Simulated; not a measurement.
Geometry relaxation of Bi₂Cl₃ (part 1 of 3)

System: Bi₂Cl₃ (C2/m, 10 atoms in the cell).
Method: DFT PBE, scalar-relativistic, plane waves, PAW, no spin polarisation.

The structure derives from a Materials Project entry. It belongs to a series of runs on one base structure; here: Gd -> Bi on all its sites, cell and atoms relaxed.

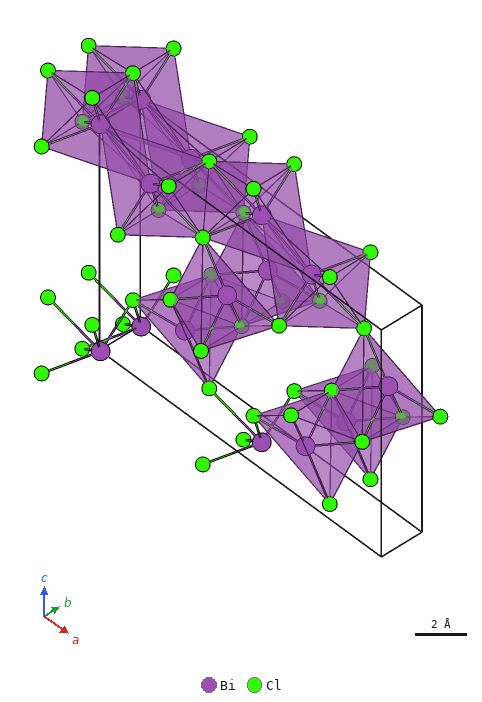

The starting structure (polyhedral view of the cell 2 times as large as that of the calculation, set on its symmetry axes, seen slightly off an axis; polyhedra are completed across the faces of the cell). An atom can appear more than once, as a periodic image.

Summary

- outcome: converged
- space group (tolerance 0.01 Å): C2/m (12)
- electrons treated: 102
- free energy: −56069.0773 eV
- Fermi energy: 4.241 eV
- gap on the k-point mesh: 0.89 eV
- pressure: −0.03 GPa
- final volume: 356.22 Å³
- largest force (length of the vector) at the end: 0.059 eV/Å
- final cell: a = 8.824 Å, b = 8.824 Å, c = 10.155 Å, α = 109.37°, β = 109.37°, γ = 28.65°
- hardware: 8 threads of Intel Xeon (Granite Rapids), 32 GiB of memory available, shared host
- wall time: 95 s (CPU time 12 min)
- peak memory: 1.8 GiB

Warnings of the run: the structure was made exactly symmetric. Spin–orbit coupling is left out, which matters for Bi.

Input
```yaml
crystal:
  lattice:
    - [7.1376760198, -1.7969770375, -0.0081264451]
    - [7.1376760198, 1.7969770375, -0.0081264451]
    - [-4.5167911994, 0.0, 8.3345872003]
  atoms:
    - { symbol: Bi, position: [0.4530410715, 0.4530410715, 0.6547755918] }
    - { symbol: Bi, position: [0.7310081626, 0.7310081626, 0.2426917784] }
    - { symbol: Bi, position: [1.0038267255, 1.0038267255, 0.9988798702] }
    - { symbol: Bi, position: [0.1802225611, 0.1802225611, 0.8985868196] }
    - { symbol: Cl, position: [0.5466083182, 0.5466083182, 0.2087717707] }
    - { symbol: Cl, position: [0.6374408354, 0.6374408354, 0.6886949295] }
    - { symbol: Cl, position: [0.9320928187, 0.9320928187, 0.4449595429] }
    - { symbol: Cl, position: [0.2519562061, 0.2519562061, 0.4525076974] }
    - { symbol: Cl, position: [0.3667218732, 0.3667218732, 0.8309091714] }
    - { symbol: Cl, position: [0.8173273876, 0.8173273876, 0.0665588283] }
basis:
  ecutwfc: 420
kpoints:
  mp_grid: { grid: [6, 6, 4] }
hamiltonian:
  xc: pbe
scf:
  occupations: { method: gaussian, width: 0.1 }
output:
  forces: true
  stress: true
  eigenvalues: true
relax:
  adjacent_minimum: "off"
  f_tol: 0.05
  max_steps: 50
  cell: { stress_tol: 0.5 }
```

Run as:
```bash
dft run input.yaml --threads 8 --pin off --max-ram 14336MiB --backend cpu --events-out ev --progress --plain --runs-dir out
```

What the program printed
```
Warning: the atoms were moved onto the symmetric positions of the space group found under crystal.symmetry.tolerance 1.0e-5 (fractional; no operation is sought that the atoms, as they stand in a round, miss by more than twice it, and no atom is moved by as much as it), and the run uses the moved positions. Before a round's move an operation carried an atom to 7.16e-6 Å from where it should land, the largest such distance. Atom 8 (counting from 0) moved farthest, by 3.58e-6 Å; the longest move in fractions of the cell, of whichever atom, is 0.04 of the tolerance, in 1 round. To run the atoms as typed, lower crystal.symmetry.tolerance until the operations that they miss are no longer found, or set crystal.symmetry.detect: false (a key that needs symmetry detection or time reversal refuses this as the deck is read). The positions used, in the order of the run's atom list: position: [0.45304105044, 0.45304105044, 0.65477550672]; position: [0.73100814154, 0.73100814154, 0.24269169332]; position: [1.00382667819, 1.00382667819, 0.99888012532]; position: [0.18022251379, 0.18022251379, 0.89858707472]; position: [0.54660833739, 0.54660833739, 0.20877202062]; position: [0.63744085459, 0.63744085459, 0.68869517942]; position: [0.93209290229, 0.93209290229, 0.44495952277]; position: [0.25195628969, 0.25195628969, 0.45250767727]; position: [0.36672183879, 0.36672183879, 0.83090877157]; position: [0.81732735319, 0.81732735319, 0.06655842847000001];
basis.fft_grid_basis auto: the FFT boxes are laid along the combinations [[1, -1, 0], [0, 1, 0], [1, 0, 1]] of the cell's own vectors, 3.594, 7.360 and 8.912 Å long. The dense box has 25×50×60 points. Along the cell's own vectors, as sized, it would have 50×50×64, 2.13 times as many. Of the 4 symmetry operations that the crystal satisfies within crystal.symmetry.tolerance (time reversal apart; of a slab, those that keep its plane) the dense box along the cell's own vectors carries 4, and the one as laid loses 2 of those. basis.fft_grid_basis: typed keeps the cell's own vectors: state it where this run's energies or levels are differenced outside the engine with another run's, or held beside a run that keeps those vectors.
Engine: dft, x86_64-unknown-linux-gnu
Pseudopotentials: kind: paw
Pseudopotential: Bi, paw, valence charge 15, recommended cutoff 420 eV (normal), Bi.paw
Pseudopotential: Cl, paw, valence charge 7, recommended cutoff 420 eV (normal), Cl.paw
Functional definition: PBE
  parameter kappa = 0.804
  parameter beta = 0.06672455060314922
  exchange = pbe_x(kappa = kappa, mu = beta*pi^2/3)
  correlation = pbe_c(beta = beta)
Crystal: 10 atoms, lattice volume = 213.671 Å³
Basis set: ecut = 420 eV, 4121 PW (Γ), FFT grids on a1−a2, a2, a1+a3, exchange–correlation on 50×100×120 points (8 copies of the dense FFT grid, shifted against one another)
Bands: 62, of which v1, the nominal top of the filled ones, is band 51 counted from 1 (50 counted from 0)
Symmetry: 4 space group operations
Space group: C2/m (ITA 12), of the structure as read, at distance tolerance 6.0e-5 Å
k-points: 47 of 144
Non-local potential: Bi, projectors of the file, l = 0: 2, l = 1: 2, l = 2: 2, l = 3: 2
Non-local potential: Cl, projectors of the file, l = 0: 2, l = 1: 2, l = 2: 2
PAW form: soft (Blöchl's): semilocal exchange-correlation on the pseudo side does not see the compensation charge
PAW one-centre angular grid: Bi, 590 points (default); XC on 64 Gauss nodes
PAW one-centre angular grid: Cl, 110 points (default); XC on 64 Gauss nodes
Initial density: superposition of atomic densities (neutral atoms: chi_scale 0, normalization atom), corrected by the library's trained network
Initial wavefunctions: pseudopotential atomic-orbital guess
Functional: x = pbe(κ = 0.804, μ = 0.2195149727645171), c = pbe(β = 0.06672455060314922)
SCF iter   1: F=—  HF=-56059.957228 eV  |F-HF|=—  |Δ(HF+E_count)|=         —  Δρ=5.09e-3  dr2=1.24e-1  ethr=1.77e-3  ⟨swp⟩=8.8  Hψ=12873  notcnv=0
preconditioner: auto → LDOS  [metal: Δε(μ)=0.035 eV  Ē_g=17.318 eV  σ=0.100 eV  W_gap=0.20  n_scr=54 (ndim 8)  ℏωp=25.7 eV  f_vac=0.050  D(μ)=2.82/eV (n_scr^D=12)  β→1.0]
SCF iter   2: F=—  HF=-56059.939647 eV  |F-HF|=—  |Δ(HF+E_count)|=   1.76e-2  Δρ=3.44e-3  dr2=4.60e-2  ethr=1.21e-4  ⟨swp⟩=2.0  Hψ=4829  notcnv=0  defer=99
SCF iter   3: F=—  HF=-56059.930086 eV  |F-HF|=—  |Δ(HF+E_count)|=   9.56e-3  Δρ=1.56e-3  dr2=1.21e-2  ethr=4.51e-5  ⟨swp⟩=2.0  Hψ=4101  notcnv=0  defer=99
SCF iter   4: F=—  HF=-56059.927345 eV  |F-HF|=—  |Δ(HF+E_count)|=   2.74e-3  Δρ=5.72e-4  dr2=1.43e-3  ethr=1.18e-5  ⟨swp⟩=2.0  Hψ=3753  notcnv=0  defer=99
SCF iter   5: F=—  HF=-56059.927013 eV  |F-HF|=—  |Δ(HF+E_count)|=   3.33e-4  Δρ=1.42e-4  dr2=8.53e-5  ethr=1.40e-6  ⟨swp⟩=2.0  Hψ=3787  notcnv=0  defer=99
SCF iter   6: F=—  HF=-56059.927092 eV  |F-HF|=—  |Δ(HF+E_count)|=   7.90e-5  Δρ=3.58e-5  dr2=4.38e-6  ethr=8.36e-8  ⟨swp⟩=2.0  Hψ=4233  notcnv=0  defer=90
SCF iter   7: F=—  HF=-56059.927092 eV  |F-HF|=—  |Δ(HF+E_count)|=   1.36e-7  Δρ=1.14e-5  dr2=3.37e-7  ethr=4.29e-9  ⟨swp⟩=2.6  Hψ=4919  notcnv=0  defer=90
SCF iter   8: F=-56059.927092 eV  HF=-56059.927092 eV  |F-HF|=2.18e-9  |Δ(HF+E_count)|=   7.03e-8  Δρ=3.36e-6  dr2=3.05e-8  ethr=9.80e-11  ⟨swp⟩=11.6  Hψ=14227  notcnv=0
SCF 1 converged in 8 iterations: F = -56059.927092 eV  dr2 = 3.05e-8
  greatest PAW one-centre occupation: 0.991 electrons in one spin orbital (limit 2), on the Bi atom at site 3 (counted from 0), in its partial waves of l = 2
relax step   1: F+E_penalty+E_count = -56059.92709172 eV  Δ(F+E_penalty+E_count) = +0.000e0 eV  max|allowed force component| = 4.373e0 eV/Å  Δτ_max = 0.0000 Å  P = +35.450 GPa  Ω = 213.671 Å³  (8 SCF iters, dr2 threshold 1.00e-7 eV, accepted)
Crystal: 10 atoms, lattice volume = 244.610 Å³
Basis set: ecut = 420 eV, 4793 PW (Γ), FFT grids on a1−a2, a2, a1+a3, exchange–correlation on 50×100×120 points (8 copies of the dense FFT grid, shifted against one another)
Initial density: handed on by an earlier stage of this run
Initial wavefunctions: those handed on with the density
iter 1 solved again at ethr=8.85e-4 eV; its pass at ethr=3.10e-3 eV (dr2=9.03e-1 eV) is discarded
SCF iter   1: F=—  HF=-56067.187033 eV  |F-HF|=—  |Δ(HF+E_count)|=         —  Δρ=9.17e-3  dr2=8.84e-1  ethr=8.85e-4  ⟨swp⟩=1.0  Hψ=16985  notcnv=0
preconditioner: auto → LDOS  [metal: Δε(μ)=0.037 eV  Ē_g=16.453 eV  σ=0.100 eV  W_gap=0.20  n_scr=56 (ndim 8)  ℏωp=24.0 eV  f_vac=0.048  D(μ)=2.00/eV (n_scr^D=6)  β→1.0]
SCF iter   2: F=—  HF=-56067.097893 eV  |F-HF|=—  |Δ(HF+E_count)|=   8.91e-2  Δρ=8.26e-3  dr2=5.99e-1  ethr=8.67e-4  ⟨swp⟩=4.0  Hψ=6595  notcnv=0  defer=1
SCF iter   3: F=—  HF=-56066.975485 eV  |F-HF|=—  |Δ(HF+E_count)|=   1.22e-1  Δρ=2.62e-3  dr2=5.44e-2  ethr=5.87e-4  ⟨swp⟩=3.3  Hψ=5361  notcnv=0  defer=87
SCF iter   4: F=—  HF=-56066.965212 eV  |F-HF|=—  |Δ(HF+E_count)|=   1.03e-2  Δρ=6.06e-4  dr2=2.06e-3  ethr=5.33e-5  ⟨swp⟩=2.0  Hψ=3666  notcnv=0  defer=88
SCF iter   5: F=—  HF=-56066.965015 eV  |F-HF|=—  |Δ(HF+E_count)|=   1.97e-4  Δρ=1.92e-4  dr2=1.21e-4  ethr=2.02e-6  ⟨swp⟩=2.0  Hψ=5201  notcnv=0  defer=88
SCF iter   6: F=—  HF=-56066.965126 eV  |F-HF|=—  |Δ(HF+E_count)|=   1.11e-4  Δρ=6.21e-5  dr2=1.27e-5  ethr=1.19e-7  ⟨swp⟩=2.0  Hψ=5303  notcnv=0  defer=88
SCF iter   7: F=—  HF=-56066.965131 eV  |F-HF|=—  |Δ(HF+E_count)|=   5.03e-6  Δρ=2.23e-5  dr2=1.25e-6  ethr=1.25e-8  ⟨swp⟩=2.0  Hψ=5223  notcnv=0  defer=88
SCF iter   8: F=-56066.965132 eV  HF=-56066.965132 eV  |F-HF|=5.67e-8  |Δ(HF+E_count)|=   7.82e-7  Δρ=5.35e-6  dr2=4.81e-8  ethr=9.80e-10  ⟨swp⟩=11.6  Hψ=12413  notcnv=0
SCF 2 converged in 8 iterations: F = -56066.965132 eV  dr2 = 4.81e-8
  greatest PAW one-centre occupation: 0.990 electrons in one spin orbital (limit 2), on the Bi atom at site 1 (counted from 0), in its partial waves of l = 2
relax step   2: F+E_penalty+E_count = -56066.96513220 eV  Δ(F+E_penalty+E_count) = -7.038e0 eV  max|allowed force component| = 9.884e-1 eV/Å  Δτ_max = 0.1518 Å  P = +11.104 GPa  Ω = 244.610 Å³  energy of the carried Pulay correction = -6.451e-3 eV  (8 SCF iters, dr2 threshold 1.00e-6 eV, accepted)
[... from here on the SCF iterations and repeated set-up lines of each step are left out, up to the last step ...]
SCF 3 converged in 8 iterations: F = -56068.049566 eV  dr2 = 1.30e-7
relax step   3: F+E_penalty+E_count = -56068.04956600 eV  Δ(F+E_penalty+E_count) = -1.084e0 eV  max|allowed force component| = 1.340e0 eV/Å  Δτ_max = 0.0722 Å  P = +3.146 GPa  Ω = 275.058 Å³  energy of the carried Pulay correction = -1.201e-2 eV  (8 SCF iters, dr2 threshold 1.00e-6 eV, accepted)
SCF 4 converged in 8 iterations: F = -56068.399339 eV  dr2 = 9.62e-8
relax step   4: F+E_penalty+E_count = -56068.39933883 eV  Δ(F+E_penalty+E_count) = -3.498e-1 eV  max|allowed force component| = 2.394e-1 eV/Å  Δτ_max = 0.1303 Å  P = +0.525 GPa  Ω = 288.596 Å³  energy of the carried Pulay correction = -1.427e-2 eV  (8 SCF iters, dr2 threshold 1.00e-6 eV, accepted)
SCF 5 converged in 7 iterations: F = -56068.465538 eV  dr2 = 1.38e-7
relax step   5: F+E_penalty+E_count = -56068.46553803 eV  Δ(F+E_penalty+E_count) = -6.620e-2 eV  max|allowed force component| = 1.246e-1 eV/Å  Δτ_max = 0.0531 Å  P = +0.042 GPa  Ω = 298.120 Å³  energy of the carried Pulay correction = -1.579e-2 eV  (7 SCF iters, dr2 threshold 1.00e-6 eV, accepted)
SCF 6 converged in 6 iterations: F = -56068.480551 eV  dr2 = 4.87e-7
relax step   6: F+E_penalty+E_count = -56068.48055132 eV  Δ(F+E_penalty+E_count) = -1.501e-2 eV  max|allowed force component| = 6.224e-2 eV/Å  Δτ_max = 0.0345 Å  P = -0.047 GPa  Ω = 302.416 Å³  energy of the carried Pulay correction = -1.645e-2 eV  (6 SCF iters, dr2 threshold 9.70e-7 eV, accepted)
SCF 7 converged in 7 iterations: F = -56068.512465 eV  dr2 = 1.45e-7
relax step   7: F+E_penalty+E_count = -56068.51246469 eV  Δ(F+E_penalty+E_count) = -3.191e-2 eV  max|allowed force component| = 1.836e-1 eV/Å  Δτ_max = 0.0443 Å  P = -0.091 GPa  Ω = 307.353 Å³  energy of the carried Pulay correction = -1.721e-2 eV  (7 SCF iters, dr2 threshold 2.42e-7 eV, accepted)
SCF 8 converged in 7 iterations: F = -56068.582831 eV  dr2 = 2.40e-7
relax step   8: F+E_penalty+E_count = -56068.58283056 eV  Δ(F+E_penalty+E_count) = -7.037e-2 eV  max|allowed force component| = 1.843e-1 eV/Å  Δτ_max = 0.0940 Å  P = -0.354 GPa  Ω = 316.388 Å³  energy of the carried Pulay correction = -1.855e-2 eV  (7 SCF iters, dr2 threshold 1.00e-6 eV, accepted)
SCF 9 converged in 7 iterations: F = -56068.627995 eV  dr2 = 5.72e-8
relax step   9: F+E_penalty+E_count = -56068.62799512 eV  Δ(F+E_penalty+E_count) = -4.516e-2 eV  max|allowed force component| = 1.630e-1 eV/Å  Δτ_max = 0.0583 Å  P = -0.198 GPa  Ω = 310.783 Å³  energy of the carried Pulay correction = -1.772e-2 eV  (7 SCF iters, dr2 threshold 1.00e-6 eV, accepted)
SCF 10 converged in 7 iterations: F = -56068.640315 eV  dr2 = 2.01e-7
relax step  10: F+E_penalty+E_count = -56068.64031512 eV  Δ(F+E_penalty+E_count) = -1.232e-2 eV  max|allowed force component| = 2.537e-1 eV/Å  Δτ_max = 0.1829 Å  P = +0.048 GPa  Ω = 305.499 Å³  energy of the carried Pulay correction = -1.693e-2 eV  (7 SCF iters, dr2 threshold 1.00e-6 eV, accepted)
SCF 11 converged in 7 iterations: F = -56068.691446 eV  dr2 = 7.72e-8
relax step  11: F+E_penalty+E_count = -56068.69144551 eV  Δ(F+E_penalty+E_count) = -5.113e-2 eV  max|allowed force component| = 1.044e-1 eV/Å  Δτ_max = 0.0701 Å  P = +0.205 GPa  Ω = 302.975 Å³  energy of the carried Pulay correction = -1.654e-2 eV  (7 SCF iters, dr2 threshold 1.00e-6 eV, accepted)
SCF 12 converged in 7 iterations: F = -56068.721929 eV  dr2 = 3.07e-7
relax step  12: F+E_penalty+E_count = -56068.72192882 eV  Δ(F+E_penalty+E_count) = -3.048e-2 eV  max|allowed force component| = 1.107e-1 eV/Å  Δτ_max = 0.0968 Å  P = -0.224 GPa  Ω = 309.609 Å³  energy of the carried Pulay correction = -1.755e-2 eV  (7 SCF iters, dr2 threshold 6.81e-7 eV, accepted)
SCF 13 converged in 7 iterations: F = -56068.764476 eV  dr2 = 7.04e-7
relax step  13: F+E_penalty+E_count = -56068.76447597 eV  Δ(F+E_penalty+E_count) = -4.255e-2 eV  max|allowed force component| = 2.505e-1 eV/Å  Δτ_max = 0.1974 Å  P = +0.366 GPa  Ω = 313.838 Å³  energy of the carried Pulay correction = -1.818e-2 eV  (7 SCF iters, dr2 threshold 7.66e-7 eV, accepted)
SCF 14 converged in 7 iterations: F = -56068.788076 eV  dr2 = 1.67e-7
relax step  14: F+E_penalty+E_count = -56068.78807570 eV  Δ(F+E_penalty+E_count) = -2.360e-2 eV  max|allowed force component| = 1.608e-1 eV/Å  Δτ_max = 0.0920 Å  P = +0.032 GPa  Ω = 317.056 Å³  energy of the carried Pulay correction = -1.865e-2 eV  (7 SCF iters, dr2 threshold 1.00e-6 eV, accepted)
SCF 15 converged in 6 iterations: F = -56068.791643 eV  dr2 = 7.12e-7
relax step  15: F+E_penalty+E_count = -56068.79164333 eV  Δ(F+E_penalty+E_count) = -3.568e-3 eV  max|allowed force component| = 1.008e-1 eV/Å  Δτ_max = 0.0401 Å  P = -0.095 GPa  Ω = 315.944 Å³  energy of the carried Pulay correction = -1.849e-2 eV  (6 SCF iters, dr2 threshold 1.00e-6 eV, accepted)
SCF 16 converged in 6 iterations: F = -56068.795841 eV  dr2 = 4.27e-7
relax step  16: F+E_penalty+E_count = -56068.79584064 eV  Δ(F+E_penalty+E_count) = -4.197e-3 eV  max|allowed force component| = 2.734e-2 eV/Å  Δτ_max = 0.0568 Å  P = +0.036 GPa  Ω = 316.367 Å³  energy of the carried Pulay correction = -1.855e-2 eV  (6 SCF iters, dr2 threshold 6.35e-7 eV, accepted)
SCF 17 converged in 6 iterations: F = -56068.956541 eV  dr2 = 4.29e-9
relax step  17: F+E_penalty+E_count = -56068.95654073 eV  Δ(F+E_penalty+E_count) = -1.607e-1 eV  max|allowed force component| = 2.477e-2 eV/Å  Δτ_max = 0.0000 Å  P = +0.934 GPa  Ω = 316.367 Å³  stress off target by 1.28e0 GPa  SCF on the basis re-selected at this cell (its energy is not comparable with the rows above)  (6 SCF iters)
SCF 18 converged in 7 iterations: F = -56069.018947 eV  dr2 = 2.96e-7
relax step  18: F+E_penalty+E_count = -56069.01894727 eV  Δ(F+E_penalty+E_count) = -6.241e-2 eV  max|allowed force component| = 9.975e-2 eV/Å  Δτ_max = 0.1038 Å  P = +0.443 GPa  Ω = 328.194 Å³  energy of the carried Pulay correction = -1.306e-3 eV  (7 SCF iters, dr2 threshold 1.00e-6 eV, accepted)
SCF 19 converged in 7 iterations: F = -56069.052252 eV  dr2 = 2.38e-7
relax step  19: F+E_penalty+E_count = -56069.05225209 eV  Δ(F+E_penalty+E_count) = -3.330e-2 eV  max|allowed force component| = 4.521e-2 eV/Å  Δτ_max = 0.1058 Å  P = +0.041 GPa  Ω = 340.345 Å³  energy of the carried Pulay correction = -2.829e-3 eV  (7 SCF iters, dr2 threshold 1.00e-6 eV, accepted)
SCF 20 converged in 8 iterations: F = -56069.063167 eV  dr2 = 9.12e-9
relax step  20: F+E_penalty+E_count = -56069.06316696 eV  Δ(F+E_penalty+E_count) = -1.091e-2 eV  max|allowed force component| = 6.186e-2 eV/Å  Δτ_max = 0.0720 Å  P = +0.031 GPa  Ω = 346.328 Å³  energy of the carried Pulay correction = -3.648e-3 eV  (8 SCF iters, accepted)
SCF 21 converged in 6 iterations: F = -56069.068564 eV  dr2 = 1.98e-7
relax step  21: F+E_penalty+E_count = -56069.06856358 eV  Δ(F+E_penalty+E_count) = -5.397e-3 eV  max|allowed force component| = 3.181e-2 eV/Å  Δτ_max = 0.0377 Å  P = +0.000 GPa  Ω = 351.359 Å³  energy of the carried Pulay correction = -4.377e-3 eV  (6 SCF iters, dr2 threshold 2.39e-7 eV, accepted)
SCF 22 converged in 8 iterations: F = -56069.070468 eV  dr2 = 5.98e-9
```
